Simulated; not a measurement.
# S_P (0) in a 54-atom cell of BP (F-43m)

How does the lattice of BP (F-43m) respond to S_P at charge 0, and which states lie at the filling edge? The model is a cell of 54 host atoms with 1 P taken out and 1 S put in.

Calculated with an electronic-structure code; plane-wave PAW DFT, r2SCAN; relaxation and single points of a defect supercell.

### 1. The structure

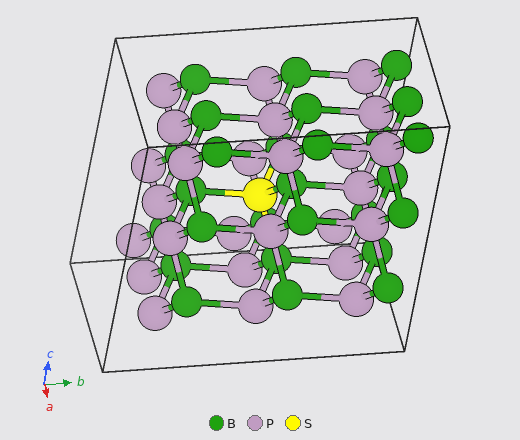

The starting structure, seen slightly off an axis (boron green, phosphorus pink, sulfur yellow).

The cell holds 54 atoms: 27 B, 26 P and 1 S. Cell: a = 9.623 Å, b = 9.623 Å, c = 9.623 Å, α = 60.0°, β = 60.0°, γ = 60.0°. It derives from BP (space group F-43m). Nearest the centre at fractional (0.250, 0.583, 0.583): S10 at 0.00 Å, B35 at 1.96 Å, B29 at 1.96 Å, B17 at 1.96 Å, B33 at 1.96 Å, P28 at 3.21 Å, P14 at 3.21 Å, P6 at 3.21 Å.

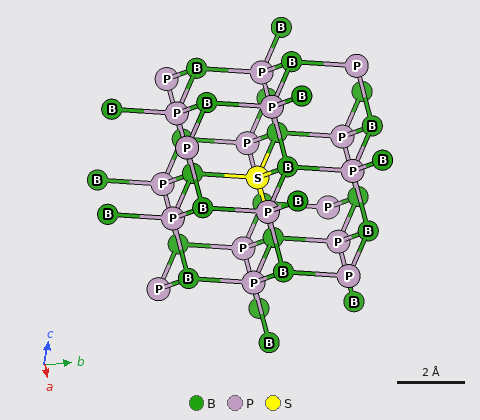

The atoms within 5 Å of the centre.

As a file:

```xyz
54
Lattice="0.0000 6.8046 6.8046 6.8046 0.0000 6.8046 6.8046 6.8046 0.0000" Properties=species:S:1:pos:R:3 pbc="T T T"
B     0.0000    0.0000    0.0000
P     3.4023    3.4023    3.4023
B     2.2682    2.2682    0.0000
P     5.6705    5.6705    3.4023
B     4.5364    4.5364    0.0000
P     7.9386    7.9386    3.4023
B     2.2682    0.0000    2.2682
P     5.6705    3.4023    5.6705
B     4.5364    2.2682    2.2682
S     7.9386    5.6705    5.6705
B     6.8046    4.5364    2.2682
P    10.2068    7.9386    5.6705
B     4.5364    0.0000    4.5364
P     7.9386    3.4023    7.9386
B     6.8046    2.2682    4.5364
P    10.2068    5.6705    7.9386
B     9.0727    4.5364    4.5364
P    12.4750    7.9386    7.9386
B     0.0000    2.2682    2.2682
P     3.4023    5.6705    5.6705
B     2.2682    4.5364    2.2682
P     5.6705    7.9386    5.6705
B     4.5364    6.8046    2.2682
P     7.9386   10.2068    5.6705
B     2.2682    2.2682    4.5364
P     5.6705    5.6705    7.9386
B     4.5364    4.5364    4.5364
P     7.9386    7.9386    7.9386
B     6.8046    6.8046    4.5364
P    10.2068   10.2068    7.9386
B     4.5364    2.2682    6.8046
P     7.9386    5.6705   10.2068
B     6.8046    4.5364    6.8046
P    10.2068    7.9386   10.2068
B     9.0727    6.8046    6.8046
P    12.4750   10.2068   10.2068
B     0.0000    4.5364    4.5364
P     3.4023    7.9386    7.9386
B     2.2682    6.8046    4.5364
P     5.6705   10.2068    7.9386
B     4.5364    9.0727    4.5364
P     7.9386   12.4750    7.9386
B     2.2682    4.5364    6.8046
P     5.6705    7.9386   10.2068
B     4.5364    6.8046    6.8046
P     7.9386   10.2068   10.2068
B     6.8046    9.0727    6.8046
P    10.2068   12.4750   10.2068
B     4.5364    4.5364    9.0727
P     7.9386    7.9386   12.4750
B     6.8046    6.8046    9.0727
P    10.2068   10.2068   12.4750
B     9.0727    9.0727    9.0727
P    12.4750   12.4750   12.4750
```

Screening for the image-charge correction: ε∞ = 9.31, ε0 = 9.42, computed on the host (DFPT, PBEsol, on the r2SCAN cell), and a cell off the functional's own equilibrium shifts the ionic part.

The cell's shortest repeat is 9.6 Å.

The run is spin-polarised, with the moment locked to 1 μB.

### 2. Relaxation, r2SCAN

Random displacements of about 0.05 Å break the site symmetry at the start, so that the relaxation can reach a distorted minimum if there is one. Forces are taken on a 2×2×2 shifted mesh. The electron count is odd, so at least one spin is unpaired; this run locks the moment at 1 μB.

Contents of q0_M1.relax/input.yaml:

```yaml
crystal:
  lattice:
    - [0.0, 2.26818541, 2.26818541]
    - [2.26818541, 0.0, 2.26818541]
    - [2.26818541, 2.26818541, 0.0]
  atoms:
    - { symbol: B, position: [0.0, 0.0, 0.0] }
    - { symbol: P, position: [0.75, 0.75, 0.75] }
  supercell: [3, 3, 3]
  defects: [{ substitution: { at: 9, symbol: S } }]
basis:
  ecutwfc: 500
  xc_grid: 2
hamiltonian:
  xc: r2scan
  pseudopotentials: { kind: paw, paw: { folder: soft_1 } }
kpoints:
  mp_grid: { grid: [2, 2, 2], shift: [0.5, 0.5, 0.5] }
magnetization:
  spin_polarized: true
  initial_magnetization: 1
  spin_locking: { lock_magnetization: hard }
scf:
  occupations: { method: fixed }
  max_iter: 100
output:
  forces: true
  charged_corrections: { epsilon: 9.31, static_epsilon: 9.42 }
relax:
  f_tol: 0.02
  max_steps: 80
  random_displacement: { amplitude: 0.05, seed: 7744 }
checkpoint:
  write: "../q0_M1.relax.run"
  compress: false
  write_wavefunctions: true
  write_every: 100000
```

Launch:

```bash
$ dft run input.yaml --threads 4 --pin off --max-ram 7536MiB --backend cpu --events-out ev --progress --plain --runs-dir out
```

Numbers of over 12 decimals in the logs are rounded to 6 here.

Output:

```text
[... repeated set-up lines and file paths are left out, and long positions are rounded to six places ...]
Warning: This run holds its total moment fixed (magnetization.spin_locking.lock_magnetization: hard) and mixes its density by anderson or broyden (scf.mixing.algorithm, typed or taken by auto). [...]
Engine: dft, aarch64-unknown-linux-gnu
Pseudopotentials: kind: paw
Pseudopotential: B, paw, valence charge 3, recommended cutoff 500 eV (meta_gga), soft_1/B.paw
Pseudopotential: P, paw, valence charge 5, recommended cutoff 500 eV (meta_gga), soft_1/P.paw
Pseudopotential: S, paw, valence charge 6, recommended cutoff 500 eV (meta_gga), soft_1/S.paw
Functional definition: r2SCAN
  parameter k0 = 0.174
  parameter k1 = 0.065
  parameter a1 = 4.9479
  exchange = r2scan_x(k0 = k0, k1 = k1, a1 = a1)
  correlation = r2scan_c
Crystal: 54 atoms, lattice volume = 630.129 Å³
Basis set: ecut = 500 eV, 16049 PW (Γ), exchange–correlation on 144×144×144 points (8 copies of the dense FFT grid, shifted against one another)
Bands: 163, of which v1, the nominal top of the filled ones, is band 109 counted from 1 (108 counted from 0)
Symmetry: 1 space group operations
k-points: 4 of 8 (time reversal used)
Non-local potential: B, projectors of the file, l = 0: 2, l = 1: 2, l = 2: 1
Non-local potential: P, projectors of the file, l = 0: 2, l = 1: 2, l = 2: 1
Non-local potential: S, projectors of the file, l = 0: 2, l = 1: 2, l = 2: 1
PAW form: soft (Blöchl's): semilocal exchange-correlation on the pseudo side does not see the compensation charge
PAW frozen core: B, regenerated for the run's functional (the file was generated under x = pbe(κ = 0.804, μ = 0.219515), c = pbe(β = 0.066725))
PAW frozen core: P, regenerated for the run's functional (the file was generated under x = pbe(κ = 0.804, μ = 0.219515), c = pbe(β = 0.066725))
PAW frozen core: S, regenerated for the run's functional (the file was generated under x = pbe(κ = 0.804, μ = 0.219515), c = pbe(β = 0.066725))
PAW one-centre angular grid: B, 302 points (default); XC on 223 of its mesh's 2233 points in the sphere
PAW one-centre angular grid: P, 302 points (default); XC on 160 Gauss nodes
PAW one-centre angular grid: S, 302 points (default); XC on 160 Gauss nodes
Initial density: superposition of atomic densities (chi_scale 0.1, normalization cell, long waves kept (reshape's long-wave potential 0.16 eV rms))
Starting moments: Σ|m| = 1 μB on 54 of 54 sites
Initial wavefunctions: pseudopotential atomic-orbital guess
Functional: x = r2scan, c = r2scan; τ floored in thin density (d = 2e-4 eV/Å³)
SCF iter   1: F=—  HF=-24905.217368 eV  |F-HF|=—  |Δ(HF+E_count)|=         —  Δρ=4.32e-2 (↑4.27e-2 ↓4.32e-2)  dr2=5.55e1  dr2_τ=1.42e0  dr2_m=1.71e-3  M=1.000 μB ∫|m|=1.000 μB  β_m=1.20  ethr=3.10e-3  ⟨swp⟩=5.8  Hψ=4664  notcnv=0  defer=398
preconditioner: auto → Resta (q_TF=auto, 2.284 Å⁻¹)  ε∞=4.5  [insulator: Δε(μ)=0.054 eV  Ē_g=11.714 eV  n_scr=136 (ndim 8)  ℏωp=21.8 eV  f_vac=0.000  ε∞_Penn≈4.5]
spin=Collinear: Resta preconditioning applied to the charge; magnetization (m = ρ↑ − ρ↓) channel mixes plain (no charge-response kernel on spin).
SCF iter   2: F=—  HF=-24897.561242 eV  |F-HF|=—  |Δ(HF+E_count)|=    7.66e0  Δρ=2.96e-2 (↑2.95e-2 ↓2.96e-2)  dr2=2.43e1  dr2_τ=4.84e-2  dr2_m=1.23e-4  M=1.000 μB ∫|m|=1.004 μB  β_m=1.20  ethr=3.10e-3  ⟨swp⟩=3.0  Hψ=2181  notcnv=0  defer=407  κ⁻¹=1.0e0(r=1)
SCF iter   3: F=—  HF=-24893.725266 eV  |F-HF|=—  |Δ(HF+E_count)|=    3.84e0  Δρ=1.07e-2 (↑1.07e-2 ↓1.06e-2)  dr2=2.65e0  dr2_τ=1.05e-2  dr2_m=2.89e-4  M=1.000 μB ∫|m|=1.018 μB  β_m=1.20  ethr=3.10e-3  ⟨swp⟩=5.4  Hψ=1993  notcnv=0  defer=408  κ⁻¹=5.6e-2(r=2)
SCF iter   4: F=—  HF=-24893.635045 eV  |F-HF|=—  |Δ(HF+E_count)|=   9.02e-2  Δρ=5.54e-3 (↑5.53e-3 ↓5.54e-3)  dr2=8.48e-1  dr2_τ=2.53e-3  dr2_m=2.77e-5  M=1.000 μB ∫|m|=1.018 μB  β_m=1.20  ethr=1.22e-3  ⟨swp⟩=3.0  Hψ=1957  notcnv=0  defer=418  κ⁻¹=5.9e-3(r=3)
SCF iter   5: F=—  HF=-24893.604055 eV  |F-HF|=—  |Δ(HF+E_count)|=   3.10e-2  Δρ=1.39e-3 (↑1.39e-3 ↓1.34e-3)  dr2=8.57e-2  dr2_τ=1.24e-3  dr2_m=3.68e-4  M=1.000 μB ∫|m|=1.021 μB  β_m=1.20  ethr=3.91e-4  ⟨swp⟩=4.0  Hψ=1850  notcnv=0  defer=420  κ⁻¹=3.5e-4(r=4)
SCF iter   6: F=—  HF=-24893.588817 eV  |F-HF|=—  |Δ(HF+E_count)|=   1.52e-2  Δρ=8.32e-4 (↑8.32e-4 ↓8.26e-4)  dr2=1.74e-2  dr2_τ=3.21e-4  dr2_m=3.59e-5  M=1.000 μB ∫|m|=1.019 μB  β_m=1.20  ethr=3.95e-5  ⟨swp⟩=3.8  Hψ=1597  notcnv=0  defer=420  κ⁻¹=6.7e-5(r=5)
SCF iter   7: F=—  HF=-24893.591905 eV  |F-HF|=—  |Δ(HF+E_count)|=   3.09e-3  Δρ=3.03e-4 (↑2.96e-4 ↓3.03e-4)  dr2=1.30e-3  dr2_τ=3.31e-5  dr2_m=1.32e-5  M=1.000 μB ∫|m|=1.018 μB  β_m=1.20  ethr=8.00e-6  ⟨swp⟩=4.0  Hψ=1850  notcnv=0  defer=420  κ⁻¹=1.3e-5(r=6)
SCF iter   8: F=—  HF=-24893.592322 eV  |F-HF|=—  |Δ(HF+E_count)|=   4.17e-4  Δρ=2.09e-4 (↑2.09e-4 ↓2.04e-4)  dr2=9.15e-4  dr2_τ=9.53e-6  dr2_m=4.32e-6  M=1.000 μB ∫|m|=1.018 μB  β_m=1.20  ethr=6.00e-7  ⟨swp⟩=2.5  Hψ=2050  notcnv=0  defer=420  κ⁻¹=5.7e-6(r=7)
SCF iter   9: F=—  HF=-24893.592568 eV  |F-HF|=—  |Δ(HF+E_count)|=   2.46e-4  Δρ=3.24e-5 (↑3.10e-5 ↓3.24e-5)  dr2=1.44e-5  dr2_τ=2.64e-7  dr2_m=8.61e-7  M=1.000 μB ∫|m|=1.018 μB  β_m=1.20  ethr=4.22e-7  ⟨swp⟩=2.0  Hψ=1798  notcnv=0  defer=420  κ⁻¹=5.4e-7(r=8)
SCF iter  10: F=—  HF=-24893.592576 eV  |F-HF|=—  |Δ(HF+E_count)|=   8.19e-6  Δρ=1.31e-5 (↑1.31e-5 ↓1.21e-5)  dr2=3.13e-6  dr2_τ=1.85e-7  dr2_m=9.31e-8  M=1.000 μB ∫|m|=1.018 μB  β_m=1.20  ethr=4.61e-9  ⟨swp⟩=4.9  Hψ=3746  notcnv=0  κ⁻¹=1.1e-7(r=8)
SCF iter  11: F=-24893.592573 eV  HF=-24893.592574 eV  |F-HF|=1.03e-6  |Δ(HF+E_count)|=   2.34e-6  Δρ=6.30e-6 (↑5.60e-6 ↓6.30e-6)  dr2=9.57e-7  dr2_τ=4.50e-8  dr2_m=1.37e-8  M=1.000 μB ∫|m|=1.018 μB  ethr=1.44e-9  ⟨swp⟩=4.0  Hψ=3405  notcnv=0
SCF 1 converged in 11 iterations: F = -24893.592573 eV  dr2 = 9.57e-7
  greatest PAW one-centre occupation: 0.846 electrons in one spin orbital (limit 2), on the S atom at site 9 (counted from 0), in its partial waves of l = 0
relax step   1: F+E_penalty+E_count = -24893.59257283 eV  Δ(F+E_penalty+E_count) = +0.000e0 eV  max|allowed force component| = 1.604e0 eV/Å  Δτ_max = 0.0000 Å  (11 SCF iters, dr2 threshold 1.00e-5 eV, accepted)
[... the SCF cycles and remarks between the steps are left out from here to the last step ...]
relax step   2: F+E_penalty+E_count = -24894.86829207 eV  Δ(F+E_penalty+E_count) = -1.276e0 eV  max|allowed force component| = 9.170e-1 eV/Å  Δτ_max = 0.0656 Å  (6 SCF iters, dr2 threshold 1.00e-4 eV, accepted)
relax step   3: F+E_penalty+E_count = -24895.23249622 eV  Δ(F+E_penalty+E_count) = -3.642e-1 eV  max|allowed force component| = 1.492e-1 eV/Å  Δτ_max = 0.0629 Å  (8 SCF iters, dr2 threshold 5.26e-5 eV, accepted)
relax step   4: F+E_penalty+E_count = -24895.23362247 eV  Δ(F+E_penalty+E_count) = -1.126e-3 eV  max|allowed force component| = 1.290e-1 eV/Å  Δτ_max = 0.0203 Å  (8 SCF iters, dr2 threshold 1.39e-6 eV, accepted)
relax step   5: F+E_penalty+E_count = -24895.23713979 eV  Δ(F+E_penalty+E_count) = -3.517e-3 eV  max|allowed force component| = 2.028e-2 eV/Å  Δτ_max = 0.0142 Å  (8 SCF iters, dr2 threshold 1.04e-6 eV, accepted)
SCF iter   1: F=—  HF=-24895.237477 eV  |F-HF|=—  |Δ(HF+E_count)|=         —  Δρ=5.98e-5 (↑5.90e-5 ↓5.98e-5)  dr2=8.63e-5  dr2_τ=1.13e-5  dr2_m=3.43e-7  M=1.000 μB ∫|m|=1.019 μB  β_m=1.20  ethr=5.30e-7  ⟨swp⟩=4.9  Hψ=2599  notcnv=0  defer=419
SCF iter   2: F=—  HF=-24895.237296 eV  |F-HF|=—  |Δ(HF+E_count)|=   1.81e-4  Δρ=4.31e-5 (↑4.31e-5 ↓4.27e-5)  dr2=4.08e-5  dr2_τ=7.03e-8  dr2_m=1.59e-8  M=1.000 μB ∫|m|=1.019 μB  β_m=1.20  ethr=3.98e-8  ⟨swp⟩=2.0  Hψ=2235  notcnv=0  defer=400  κ⁻¹=1.0e0(r=1)
SCF iter   3: F=—  HF=-24895.237292 eV  |F-HF|=—  |Δ(HF+E_count)|=   4.31e-6  Δρ=1.99e-5 (↑1.97e-5 ↓1.99e-5)  dr2=7.20e-6  dr2_τ=1.74e-8  dr2_m=6.40e-9  M=1.000 μB ∫|m|=1.019 μB  β_m=1.20  ethr=1.88e-8  ⟨swp⟩=2.1  Hψ=1473  notcnv=0  defer=400  κ⁻¹=2.0e-1(r=2)
SCF iter   4: F=—  HF=-24895.237292 eV  |F-HF|=—  |Δ(HF+E_count)|=   2.60e-9  Δρ=7.35e-6 (↑7.23e-6 ↓7.35e-6)  dr2=1.35e-6  dr2_τ=2.63e-9  dr2_m=1.67e-9  M=1.000 μB ∫|m|=1.019 μB  β_m=1.20  ethr=3.32e-9  ⟨swp⟩=2.0  Hψ=1662  notcnv=0  defer=401  κ⁻¹=7.5e-3(r=3)
SCF iter   5: F=—  HF=-24895.237292 eV  |F-HF|=—  |Δ(HF+E_count)|=   1.12e-7  Δρ=2.22e-6 (↑2.22e-6 ↓1.99e-6)  dr2=8.81e-8  dr2_τ=3.80e-10  dr2_m=2.91e-9  M=1.000 μB ∫|m|=1.019 μB  β_m=1.20  ethr=4.61e-11  ⟨swp⟩=3.4  Hψ=4758  notcnv=0  κ⁻¹=7.3e-4(r=4)
SCF iter   6: F=-24895.237292 eV  HF=-24895.237292 eV  |F-HF|=5.09e-11  |Δ(HF+E_count)|=   3.19e-8  Δρ=1.15e-6 (↑1.11e-6 ↓1.15e-6)  dr2=3.15e-8  dr2_τ=1.32e-10  dr2_m=1.74e-10  M=1.000 μB ∫|m|=1.019 μB  ethr=4.06e-11  ⟨swp⟩=4.0  Hψ=3462  notcnv=0
SCF 6 converged in 6 iterations: F = -24895.237292 eV  dr2 = 3.15e-8
relax step   6: F+E_penalty+E_count = -24895.23729182 eV  Δ(F+E_penalty+E_count) = -1.520e-4 eV  max|allowed force component| = 5.928e-3 eV/Å  Δτ_max = 0.0022 Å  (6 SCF iters, accepted)
NSCF: frozen V_eff on 4 k-points
the band table was solved once a step of the walk had ended and its energy, with any forces and stress, was formed, with the checks that follow a solve (8012 applications of the Hamiltonian). They found nothing against the state; [...]
iter 1 solved again at ethr=1.45e-11 eV; its pass at ethr=3.10e-3 eV (dr2=3.14e-8 eV) is discarded
SCF iter   1: F=—  HF=-24895.237292 eV  |F-HF|=—  |Δ(HF+E_count)|=         —  Δρ=1.15e-6 (↑1.11e-6 ↓1.15e-6)  dr2=3.15e-8  dr2_τ=1.32e-10  dr2_m=1.75e-10  M=1.000 μB ∫|m|=1.019 μB  β_m=1.20  ethr=1.45e-11  ⟨swp⟩=1.0  Hψ=3640  notcnv=0
SCF iter   2: F=-24895.237292 eV  HF=-24895.237292 eV  |F-HF|=1.79e-9  |Δ(HF+E_count)|=   1.94e-9  Δρ=8.39e-7 (↑8.35e-7 ↓8.39e-7)  dr2=1.70e-8  dr2_τ=6.28e-11  dr2_m=7.70e-12  M=1.000 μB ∫|m|=1.019 μB  ethr=1.45e-11  ⟨swp⟩=2.5  Hψ=2640  notcnv=0
SCF 7 converged in 2 iterations: F = -24895.237292 eV  dr2 = 1.70e-8
NSCF: frozen V_eff on 4 k-points
the band table was solved once a step of the walk had ended and its energy, with any forces and stress, was formed, with the checks that follow a solve (4929 applications of the Hamiltonian). They found nothing against the state; [...]
SCF converged after 2 iterations
Stability not checked: this state was not tested for a lower state beside it, because the mixer in use, unlike msr1, does not test its closes by its own steps (another_mixer; see scf.mixing.algorithm and scf.lower_state_search)
Magnetization: 1.0000 μB (109.0000 up, 108.0000 down)
Absolute magnetization: 1.0205 μB (∫|ρ↑−ρ↓|, with the PAW one-centre terms)
Spin contamination: 0.0005 ħ² per cell (⟨S²⟩ above its minimum at these occupations)
Per-site moments (μB) at R_I (Å): [(0.00408402, 0.809143), (0.0037282, 0.809224), (0.00575199, 0.808373), [... 51 left out ...]
Free energy (F): -24895.237292 eV
Harris-Foulkes:  -24895.237292 eV  (|F-HF|=1.79e-9)
Internal energy: -24895.237292 eV  (E = F + TS)
E sigma→0 (E₀):  -24895.237292 eV
Fermi energy:    10.844788 (↑ 10.844788, ↓ 8.955025) eV
--- Per-component energies (eV) ---
  E_band       = 507.277416
  E_kinetic    = 3292.489395
  E_local      = -1678.245615  (includes V_loc(G=0)·N_el)
  E_nonlocal   = 1052.268966
  E_hartree    = 474.927633
  E_xc         = -2755.655560
  E_vxc        = -2965.624901  (∫ρ·V_xc dr)
  E_paw        = -17482.611111  (= ΣΔE_a)
  E_vpaw       = -278.329161  (= ΣTr[D̂ρ^β])
  E_aug_tail   = 0.000008  (compensation charges beyond the density's cutoff)
  E_vtau       = 134.863357  (kinetic-family band-sum trace: ∫τ·v_τ [+ j·A + Jᵃ·Aᵃ] dr)
  E_ewald      = -7795.441404
  E_core_change = -2.969605  (= ΣΔE_core)
  E_smearing   = -0.000000  (= −TS)
  E_closure    = 0.000000  (closes the sum)
  Σ components = -24895.237292   (vs F -24895.237292, Δ=0.00e0)
--- Forces (eV/Å), atoms counted from 1 ---
  atom   1  B      0.00164131    -0.00086870    -0.00070666
  atom   2  P     -0.00005905     0.00320317     0.00129095
  [... 5 atoms left out ...]
  atom   8  P      0.00235850     0.00293277    -0.00382650
  [... 1 atom left out ...]
  atom  10  S     -0.00275923    -0.00590364    -0.00292793
  [... 3 atoms left out ...]
  atom  14  P     -0.00026712     0.00069050    -0.00205134
  [... 1 atom left out ...]
  atom  16  P      0.00017177    -0.00171157     0.00085273
  atom  17  B      0.00179631     0.00282640    -0.00167286
  [... 4 atoms left out ...]
  atom  22  P      0.00202336    -0.00414699    -0.00134901
  [... 3 atoms left out ...]
  atom  26  P      0.00253454    -0.00123630    -0.00379516
  [... 2 atoms left out ...]
  atom  29  B      0.00461935     0.00312056     0.00461597
  [... 3 atoms left out ...]
  atom  33  B     -0.00185171     0.00256811     0.00252490
  [... 1 atom left out ...]
  atom  35  B     -0.00468403     0.00176447    -0.00449980
  [... 19 atoms left out ...]
  max |Σ_I F_I| component: 1.06e-3 eV/Å
--- Band table (eV; the first three rows and the last of 8) ---
  k-point 0 ↑: bands = ["-7.8116", "-6.6076", "-5.7773", "-5.2495", [... 155 left out ...] "15.5375", "15.6751", "15.6752", "16.5740"]
  k-point 1 ↑: bands = ["-7.7714", "-6.4391", "-6.0938", "-5.7478", [... 155 left out ...] "15.6350", "15.6361", "15.7009", "15.7958"]
  [... further k-points left out ...]
--- Relaxed structure (6 steps of the walk, 6 accepted, 0 SCFs on fresh bases) ---
  F+E_penalty+E_count = -24895.23729182 eV   max|allowed force component| = 5.928e-3 eV/Å
  atoms:
    - { symbol: B, position: [2.5764984621514156e-5, 0.000157, -1.7798798014733526e-5] }
    - { symbol: P, position: [0.249995, 0.250007, 0.249816] }
    [... 5 atoms left out ...]
    - { symbol: P, position: [0.249351, 0.582574, 0.250078] }
    [... 1 atom left out ...]
    - { symbol: S, position: [0.250013, 0.583178, 0.583049] }
    [... 3 atoms left out ...]
    - { symbol: P, position: [0.249424, 0.917867, 0.250043] }
    [... 1 atom left out ...]
    - { symbol: P, position: [0.249079, 0.917961, 0.582122] }
    - { symbol: B, position: [-0.004524, 0.668789, 0.668578] }
    [... 4 atoms left out ...]
    - { symbol: P, position: [0.584672, 0.250182, 0.582475] }
    [... 3 atoms left out ...]
    - { symbol: P, position: [0.584657, 0.582647, 0.250029] }
    [... 2 atoms left out ...]
    - { symbol: B, position: [0.335576, 0.328607, 0.668613] }
    [... 3 atoms left out ...]
    - { symbol: B, position: [0.335539, 0.668784, 0.328523] }
    [... 1 atom left out ...]
    - { symbol: B, position: [0.334573, 0.667825, 0.667609] }
    [... 19 atoms left out ...]
```

Run time: 7.1 min. Hardware: 4 threads of Arm Neoverse V1, shared host; peak memory 3.5 GiB; 28 min of CPU time.

Step by step:

```
step  energy less that of the first step (eV)  largest force component (eV/Å)
   1                                   0.0000                          1.6041
   2                                  -1.2757                          0.9170
   3                                  -1.6399                          0.1492
   4                                  -1.6410                          0.1290
   5                                  -1.6446                          0.0203
   6                                  -1.6447                          0.0059
```

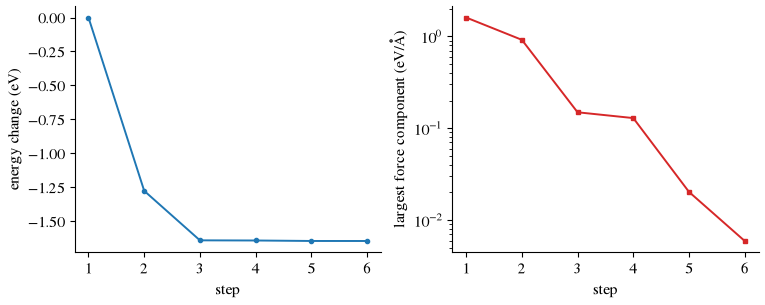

Energy and largest force along the relaxation.

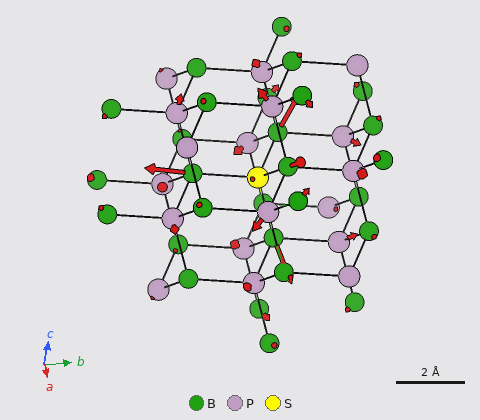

Displacements in the relaxation from the typed sites near the centre, exaggerated; the longest in the cell stands for 0.04 Å.

The atoms that moved most (Å, from the sites as typed, ahead of the random displacement):

```
atom      dx      dy      dz  length
 B29  -0.018   0.028  -0.018   0.038
 B17   0.028  -0.018  -0.018   0.038
 B33  -0.018  -0.018   0.028   0.038
 B35   0.015   0.015   0.015   0.026
 P16   0.001  -0.015   0.001   0.015
 P28  -0.015   0.001   0.001   0.015
 P12   0.001   0.001  -0.015   0.015
  P4  -0.004  -0.011  -0.004   0.012
```

The largest force component ends at 0.0059 eV/Å, within the tolerance of 0.02 eV/Å. The energy fell by 1.64 eV, counted from the randomly displaced start.

Neighbours of S10 at the end:

```
atom  distance (Å)
 B35         1.994
 B33         2.000
 B17         2.000
 B29         2.000
  P4         3.210
  P8         3.210
 P46         3.210
  P6         3.212
 P22         3.212
 P48         3.213
 P26         3.213
 P12         3.213
 P28         3.213
 P14         3.213
 P52         3.213
 P16         3.213
```

(Part 1 of 2 ends here.)

[Logs are printed without paths, hosts, clocks, repeated set-up lines and the standing remarks that a program may print on its own settings, such as how far it seeks lower states.]

[Hosts, paths, dates, database ids (printed as entryN), source tags and the programs' standing remarks are cut or masked in the printed files.]

[A defect's name tells the site on which it was built; relaxed atoms can leave that site.]

[For some hosts the program warned that the k-mesh of the response run may be too coarse for force constants and the static dielectric constant; such warnings are not shown here.]
